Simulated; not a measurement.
# V_F-Lu_Mg in MgF2 (P4_2/mnm), charge 0, part 2 of 2

One charge state (0) of a complex in MgF2 (P4_2/mnm), run in a cell of 72 host atoms with 1 site emptied and Lu put on another atom's site.

Plane-wave PAW DFT, PBEsol; relaxation and single points of a defect supercell.

So far: Set-up; Geometry, PBEsol.

## 2. Geometry, PBEsol (continued)

Level of this step: plane-wave PAW DFT, PBEsol; relaxation of all atoms of a defect supercell; PAW set soft_1.

Step by step:

| step | energy less that of the first step (eV) | largest force component (eV/Å) |
| --- | --- | --- |
| 1 | 0.0000 | 2.6203 |
| 2 | -1.4673 | 1.2607 |
| 3 | -2.1336 | 0.5781 |
| 4 | -1.9739 | 1.1916 |
| 5 | -2.3069 | 0.3556 |
| 6 | -2.3181 | 0.2455 |
| 7 | -2.3326 | 0.0319 |
| 8 | -2.3332 | 0.0217 |
| 9 | -2.3335 | 0.0043 |

Relaxation step 4 was tried and not accepted.

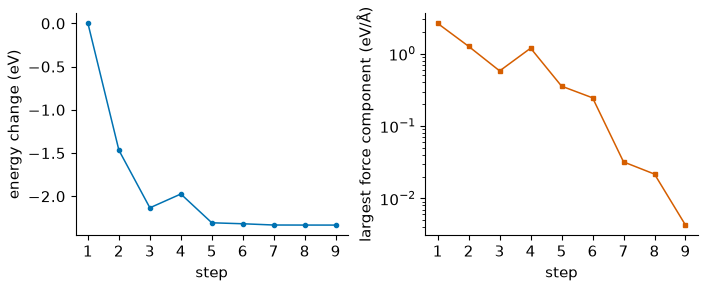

Energy and largest force along the relaxation.

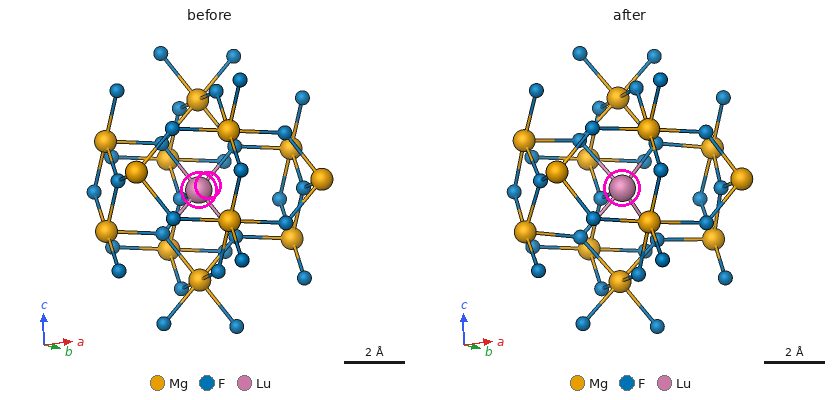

Before and after: the atoms that start within 5 Å of the centre. Lu25, which moves most, is ringed if it is among them. A ring with no atom in it marks the empty centre.

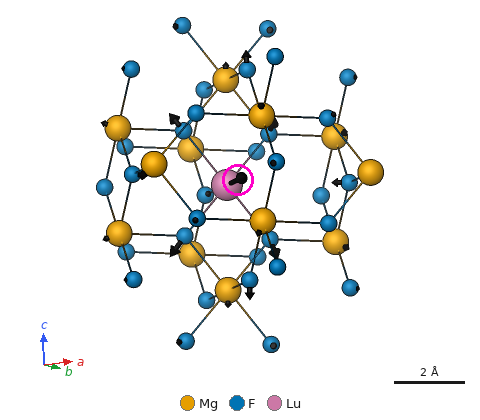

Displacements in the relaxation from the typed sites near the centre, exaggerated, the mean shift taken out; the longest in the cell stands for 0.36 Å. A ring marks the centre wherever it is empty.

The atoms that moved most (Å, from the sites as typed, ahead of the random displacement, the mean shift of all atoms taken out):

| atom | dx | dy | dz | length |
| --- | --- | --- | --- | --- |
| Lu25 | 0.252 | -0.253 | 0.000 | 0.357 |
| F28 | -0.107 | 0.012 | -0.116 | 0.158 |
| F32 | -0.012 | 0.106 | 0.115 | 0.156 |
| F34 | -0.093 | 0.000 | 0.110 | 0.144 |
| F27 | 0.001 | 0.092 | -0.109 | 0.142 |
| F33 | -0.008 | 0.003 | 0.106 | 0.106 |
| F22 | -0.003 | 0.008 | -0.105 | 0.106 |
| F12 | 0.046 | 0.075 | 0.000 | 0.088 |

The largest force component ends at 0.0043 eV/Å, within the tolerance of 0.02 eV/Å. The energy fell by 2.33 eV, counted from the randomly displaced start.

Neighbours of the ideal centre at the end:

| atom | distance (Å) |
| --- | --- |
| Lu25 | 0.637 |
| F27 | 2.374 |
| F34 | 2.380 |
| F28 | 2.387 |
| F32 | 2.394 |
| Mg61 | 2.750 |
| Mg67 | 2.755 |
| F29 | 2.949 |

## 3. Single point on the relaxed structure

Defect states can disperse in a cell of this size, so the energy is taken again at a 2×2×2 shifted mesh, on the relaxed structure. This run also reports how far each state near the gap is spread, and the spin density at the nuclei.

The sampling is now a 2×2×2 shifted mesh.

q0_M2.point/input.yaml reads:

```yaml
crystal:
  checkpoint: "../q0_M2.relax.run"
  host: checkpoint
basis:
  ecutwfc: 420
  xc_grid: 2
hamiltonian:
  xc: pbesol
  pseudopotentials: { kind: paw, paw: { folder: soft_1 }, xc_functional: pbe }
kpoints:
  mp_grid: { grid: [2, 2, 2], shift: [0.5, 0.5, 0.5] }
magnetization:
  spin_polarized: true
  initial_magnetization: 2
  spin_locking: { lock_magnetization: hard }
scf:
  occupations: { method: fermi_dirac, width: 0.01 }
  max_iter: 80
output:
  forces: true
  eigenvalues: true
  charged_corrections:
    epsilon: [2.03, 2.03, 2.06]
    static_epsilon: [5.73, 5.73, 4.84]
    defect_position: [0.325866, 0.674134, 0.5]
  eigenstates: { localisation: true }
  populations: true
  efg: {}
  band_densities: [{ bands: [v1, v1] }, { bands: [c1, c1] }]
  write_density: true
  write_potential: true
  volumetric_format: npy
checkpoint:
  read: "../q0_M2.relax.run"
  write: "../q0_M2.point.run"
  compress: false
  write_wavefunctions: false
  write_every: 100000
```

Launch:

```
$ dft run input.yaml --threads 4 --pin off --max-ram 15073MiB --backend cpu --events-out ev --progress --plain --runs-dir out
```

Numbers of over 12 decimals in the logs are rounded to 6 here.

Log:

```text
[...]
crystal.checkpoint: the structure is that of <dir>, a `relax` run, at its step 9: its result, under pbesol at a charge of 0 e; 71 atoms read, 0 with a starting moment; crystal.structure_sha256 for this input is
Lu: projections on atomic orbitals take those of the free atom [Kr 4d10] 4f14 5s2 5p6 5d1 6s2, of charge +0.00 (hamiltonian.pseudopotentials.projection_atoms); the dataset's partial waves leave at most 4.6e-5 of an orbital's norm unspanned inside its sphere
Lu: output.efg is read without spin–orbit coupling, which moves field gradients at and beside such atoms by some per cent and up to a factor of two; PAW files take it under magnetization.noncollinear and magnetization.spin_orbit
[...]
Crystal: 71 atoms, lattice volume = 791.292 Å³
Basis set: ecut = 420 eV, 15483 PW (Γ), exchange–correlation on 128×128×128 points (8 copies of the dense FFT grid, shifted against one another)
Bands: 364, of which v1, the nominal top of the filled ones, is band 292 counted from 1 (291 counted from 0)
Symmetry: 1 space group operations
[...]
k-points: 4 of 8 (time reversal used)
[...]
Stability of the state it starts from, as read at its close in the collinear treatment: not read negative (Ritz values of 1 − χ₀K, real part plus size of imaginary part, from 1.0 to 1.2, by its mixing steps under no symmetry); [...]
Starting moments: Σ|m| = 2 μB on 71 of 71 sites; this step starts from the density that it was given
[...]
iter 1 solved again at ethr=9.60e-8 eV; its pass at ethr=3.10e-3 eV (dr2=5.61e-4 eV) is discarded
[...]
SCF iter   8: F=-96324.600155 eV  HF=-96324.600155 eV  |F-HF|=5.38e-10  |Δ(HF+E_count)|=   1.15e-8  Δρ=3.41e-7 (↑3.41e-7 ↓3.34e-7)  dr2=2.52e-9  dr2_m=5.25e-11  M=2.000 μB ∫|m|=2.019 μB  ethr=4.17e-12  ⟨swp⟩=7.1  Hψ=15550  notcnv=0
SCF 1 converged in 8 iterations: F = -96324.600155 eV  dr2 = 2.52e-9
[...]
SCF converged after 8 iterations
[...]
Magnetization: 2.0000 μB (293.0000 up, 291.0000 down)
Absolute magnetization: 2.0236 μB (∫|ρ↑−ρ↓|, with the PAW one-centre terms)
[...]
Per-site moments (μB) at R_I (Å): [(0.000575923, 0.819989), (0.000121106, 0.818587), (0.000858688, 0.822846), [... 68 left out ...]
Free energy (F): -96324.600155 eV
[...]
Internal energy: -96324.600155 eV  (E = F + TS)
E sigma→0 (E₀):  -96324.600155 eV
Fermi energy:    9.175579 (↑ 9.773259, ↓ 5.931002) eV
[...]
--- Forces (eV/Å), atoms counted from 1 ---
  atom   1  Mg    -0.00009377    -0.00349979    -0.00389448
  atom   2  Mg     0.00012861    -0.00050390     0.00034916
  [... 9 atoms left out ...]
  atom  12  F     -0.00108218    -0.00023855    -0.00732871
  [... 12 atoms left out ...]
  atom  25  Lu     0.00850850    -0.00796758     0.00425407
  [... 1 atom left out ...]
  atom  27  F     -0.00188241     0.01793709    -0.01471609
  atom  28  F      0.00539965    -0.00469657     0.00893697
  atom  29  F     -0.00380258     0.00314364    -0.00010223
  [... 2 atoms left out ...]
  atom  32  F      0.00445978    -0.00605450    -0.00846483
  [... 1 atom left out ...]
  atom  34  F     -0.01784107     0.00013137     0.01251470
  [... 26 atoms left out ...]
  atom  61  Mg     0.00770317     0.01645659     0.00171395
  [... 3 atoms left out ...]
  atom  65  F     -0.00097278     0.00100637     0.00716910
  [... 1 atom left out ...]
  atom  67  Mg    -0.01732458    -0.00724275    -0.00138493
  [... 4 atoms left out ...]
  max |Σ_I F_I| component: 5.85e-6 eV/Å
--- PAW observables at the nuclei: V_zz in 10²¹ V/m², potentials from the cell's mean, atoms counted from 1 ---
  [... 22 lines on atoms farther from the defect left out ...]
  atom  12  F  V_zz =    -3.986710   η = 0.3827   by run symmetry: allowed
            electrostatic potential = -735.696158 V   contact ρ = 3114.923495 e/Å³   contact ρ_s (e/Å³): all electrons +0.082071, valence +0.090642
  [... 24 lines on atoms farther from the defect left out ...]
  atom  25  Lu V_zz =   -31.659933   η = 0.5908   by run symmetry: allowed
[...]
atom  27  F  V_zz =    -5.319726   η = 0.5690   by run symmetry: allowed
[...]
atom  28  F  V_zz =    -5.425169   η = 0.5574   by run symmetry: allowed
[...]
atom  29  F  V_zz =    -4.893675   η = 0.5116   by run symmetry: allowed
[...]
atom  32  F  V_zz =    -5.427577   η = 0.5558   by run symmetry: allowed
[...]
atom  34  F  V_zz =    -5.316970   η = 0.5691   by run symmetry: allowed
[...]
atom  61  Mg V_zz =    -0.212712   η = 0.9114   by run symmetry: allowed
[...]
atom  65  F  V_zz =    -3.998235   η = 0.3819   by run symmetry: allowed
[...]
atom  67  Mg V_zz =    -0.212978   η = 0.9109   by run symmetry: allowed
[...]
--- Band table (eV; the first three rows and the last of 8) ---
[...]
[... further k-points left out ...]
--- Löwdin populations: 71 sites ---
  site symbol       q [e]    m [muB]
     0     Mg      8.3460     0.0025
     1     Mg      8.3453     0.0010
  [... 9 atoms left out ...]
    11      F      7.7618     0.0021
  [... 12 atoms left out ...]
    24     Lu     24.3533     1.0475
  [... 1 atom left out ...]
    26      F      7.6231     0.0091
    27      F      7.6265     0.0106
    28      F      7.6725     0.0254
  [... 2 atoms left out ...]
    31      F      7.6266     0.0106
  [... 1 atom left out ...]
    33      F      7.6232     0.0092
  [... 26 atoms left out ...]
    60     Mg      8.4925     0.1845
  [... 3 atoms left out ...]
    64      F      7.7619     0.0021
  [... 1 atom left out ...]
    66     Mg      8.4925     0.1845
  [... 4 atoms left out ...]
  spilling = 0.004544 (of n_electrons = 584.000000)
--- Band densities, each state counted as filled ---
  window                                       electrons  max residual (eV)  cut levels
  bands: [v1, v1]                    1.000000 + 1.000000             3.6e-4           0
  bands: [c1, c1]                    1.000000 + 1.000000             1.8e-4           0
```

Wall time 3.6 min (4 threads of Arm Neoverse V2, shared host); peak memory 5.5 GiB; 14 min of CPU time.

Reading the cycles: dr2 is the Hartree energy of the density residual (eV), the measure of convergence; HF is the Harris–Foulkes estimate of the energy, which meets the free energy F at convergence.

Under PBEsol at a 2×2×2 shifted mesh the largest force component on this structure is 0.02 eV/Å.

States next to the filling edge at the first k-point, on the run's own zero (eigenstates.tsv). The participation number counts the atoms that a state is spread over, of 71; bands count from 0.

| spin | band | energy (eV) | occupation | participation | largest share on | share |
| --- | --- | --- | --- | --- | --- | --- |
| down | 285 | 2.765 | 1.00 | 1.0 | Lu25 | 0.98 |
| down | 286 | 2.853 | 1.00 | 1.1 | Lu25 | 0.96 |
| down | 287 | 2.919 | 1.00 | 1.1 | Lu25 | 0.95 |
| down | 288 | 2.995 | 1.00 | 1.1 | Lu25 | 0.95 |
| down | 289 | 3.001 | 1.00 | 1.2 | Lu25 | 0.90 |
| down | 290 | 3.003 | 1.00 | 1.1 | Lu25 | 0.95 |
| down | 291 | 8.848 | 0.00 | 9.7 | Lu25 | 0.22 |
| down | 292 | 10.278 | 0.00 | 55.9 | Lu25 | 0.06 |
| down | 293 | 10.876 | 0.00 | 10.8 | Lu25 | 0.27 |
| down | 294 | 10.988 | 0.00 | 7.4 | Lu25 | 0.34 |
| down | 295 | 11.121 | 0.00 | 4.3 | Lu25 | 0.46 |
| up | 287 | 2.855 | 1.00 | 1.1 | Lu25 | 0.94 |
| up | 288 | 2.908 | 1.00 | 1.1 | Lu25 | 0.95 |
| up | 289 | 2.929 | 1.00 | 1.1 | Lu25 | 0.94 |
| up | 290 | 2.977 | 1.00 | 1.2 | Lu25 | 0.90 |
| up | 291 | 7.025 | 1.00 | 6.3 | Lu25 | 0.28 |
| up | 292 | 9.500 | 1.00 | 5.4 | Lu25 | 0.38 |
| up | 293 | 10.044 | 0.00 | 17.1 | Lu25 | 0.21 |
| up | 294 | 10.427 | 0.00 | 7.9 | Lu25 | 0.34 |
| up | 295 | 10.816 | 0.00 | 4.0 | Lu25 | 0.48 |
| up | 296 | 11.153 | 0.00 | 41.5 | Lu25 | 0.09 |
| up | 297 | 11.335 | 0.00 | 45.5 | Lu25 | 0.08 |

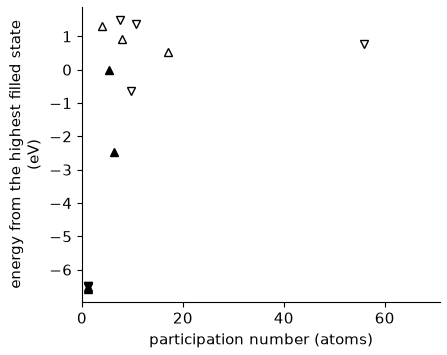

States next to the filling edge at the first k-point: energy against spread. Filled marks are occupied, open marks empty; triangles up and down are the spins.

Under PBEsol at the first k-point of a 2×2×2 shifted mesh, the highest filled state is spin up, spread over 5 of 71 atoms, and the lowest empty one, 0.65 eV below it, is spin down, spread over 10 of 71 atoms.

Valence electrons by atom (Löwdin), nearest atoms first, with the excess over far atoms of the same element, which can also hold differences between inequivalent host sites (the log counts sites from 0):

| atom | distance from the centre (Å) | electrons | excess |
| --- | --- | --- | --- |
| Lu25 | 0.64 | 24.353 | - |
| F27 | 2.37 | 7.623 | -0.153 |
| F34 | 2.38 | 7.623 | -0.153 |
| F28 | 2.39 | 7.627 | -0.150 |
| F32 | 2.39 | 7.627 | -0.150 |
| Mg61 | 2.75 | 8.492 | 0.147 |
| Mg67 | 2.76 | 8.492 | 0.147 |
| F29 | 2.95 | 7.673 | -0.104 |

The largest moments in the atoms' spheres: Lu25 0.19, Mg61 0.04, Mg67 0.04, F47 0.02, F22 0.02, F33 0.02 μB.

Contact couplings A = (2/3) μ0 ge μB gN μN ρs / (2S h), for each element's most abundant magnetic isotope:

| atom | isotope | distance from the centre (Å) | contact spin density (e/Å³) | A (MHz) |
| --- | --- | --- | --- | --- |
| Lu25 | 175Lu | 0.64 | 25.7 | 972.1 |
| F22 | 19F | 3.32 | 0.839 | 261.5 |
| F33 | 19F | 3.32 | 0.838 | 261.4 |
| F47 | 19F | 3.53 | 0.504 | 157.2 |
| F9 | 19F | 3.43 | 0.481 | 150.0 |
| F70 | 19F | 3.44 | 0.481 | 149.9 |
| F15 | 19F | 3.41 | 0.450 | 140.2 |
| F64 | 19F | 3.41 | 0.449 | 140.0 |
| F29 | 19F | 2.95 | 0.243 | 75.9 |
| F32 | 19F | 2.39 | 0.174 | 54.1 |

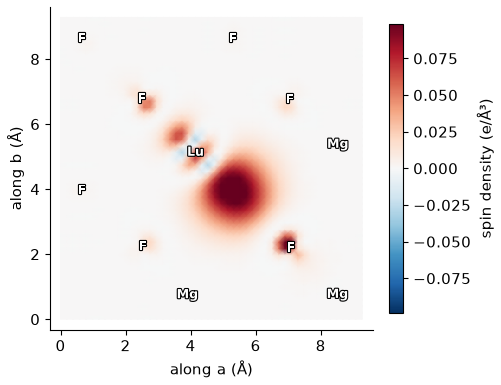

Spin density in the ab plane at fractional z = 0.500, through the centre, with atoms of Mg and F and Lu within 0.45 Å of it.

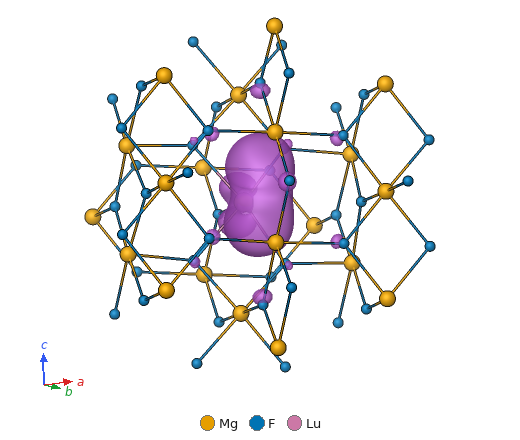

Surface of spin density = 0.057 e/Å³, which holds about 50 % of the integral of its size. Atoms within 5.5 Å of the centre are drawn.

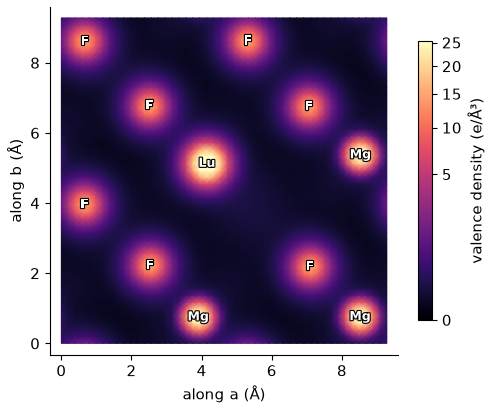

Valence density in the ab plane at fractional z = 0.500, through the centre, with atoms of Mg and F and Lu within 0.45 Å of it. It is the smooth field of the valence electrons, not physical close to the nuclei. The colour scale is stretched toward low values.

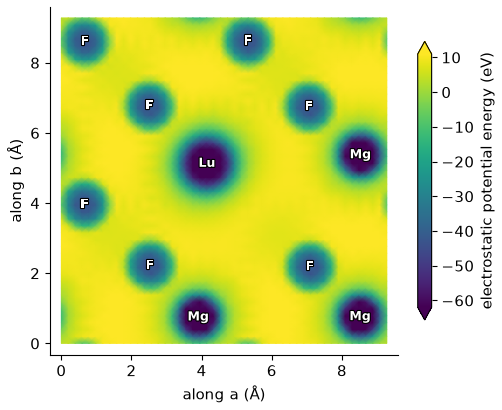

Electrostatic potential energy in the ab plane at fractional z = 0.500, through the centre, with atoms of Mg and F and Lu within 0.45 Å of it. With pseudopotentials it is smooth inside the atoms' cores, unlike the true potential.

From the caveats of place-levels on the PBEsol run of this state at a 2×2×2 shifted mesh, each cut to its opening words:

- charge 0 (2 μB): its displacements don't fall off away from the defect: farther atoms stand 0.014 Å off the host's places
- charge 0 (2 μB): its moments are held at its close (magnetization.spin_locking), by a field of 0.328 eV a Bohr magneton, and its energy and levels are of the state that this [...]

## 4. Outcome

```yaml
charge: 0
total_moment: 2.00 μB, locked in the input
energy_over_the_lowest_state_of_this_charge_uncorrected: 1.55 eV
energy_gained_in_the_first_finished_relaxation_of_this_state_as_set_up: 2.33 eV, from the randomly displaced start
largest_displacement_from_the_ideal_sites: 0.36 Å
atoms_nearest_to_the_centre: Lu 0.64, F 2.37, F 2.38, F 2.39, F 2.39, Mg 2.75, Mg 2.76 Å
highest_filled_state_at_the_first_k_point: spin up, spread over 5 of 71 atoms
lowest_empty_state_at_the_first_k_point: 0.65 eV below it, spin down, spread over 10 of 71 atoms
largest_contact_hyperfine_coupling: 972 MHz (175Lu, Lu25)
```

What this shows: At charge 0 the cell relaxes by 2.33 eV from its start (a figure that depends in part on that start) in its first finished relaxation; after the last one (PBEsol) atoms stand up to 0.36 Å from the ideal sites; at the first k-point the highest filled state is spread over 5 of 71 atoms and the lowest empty one lies 0.65 eV below it. place-levels (PBEsol) holds charge 0 at 0 μB (lowest) and 2 μB (1.55 eV over the lowest), and puts (+1/0) at 5.19 eV and (0/−1) at 6.95 eV (with band filling) above the valence top, with a gap of 6.89 eV. Another run of this charge, with another spin or start, lies 1.55 eV lower under PBEsol at a 2×2×2 shifted mesh, so this is not the ground state. The energy fell by 2.333 eV from the randomly displaced start; against the sites as typed, Lu25 ends farthest off, by 0.36 Å, once the mean shift is taken out. What this leaves open: PBEsol makes the gap too small and tends to spread out bound carriers; spin–orbit coupling, which can matter with heavy atoms, is left out.

[Logs are printed without paths, hosts, clocks, repeated set-up lines and the standing remarks that a program may print on its own settings, such as how far it seeks lower states.]

[Hosts, paths, dates, database ids (printed as entryN), source tags and the programs' standing remarks are cut or masked in the printed files.]

[A defect's name tells the site on which it was built; relaxed atoms can leave that site.]

[For some hosts the program warned that the k-mesh of the response run may be too coarse for force constants and the static dielectric constant; such warnings are not shown here.]
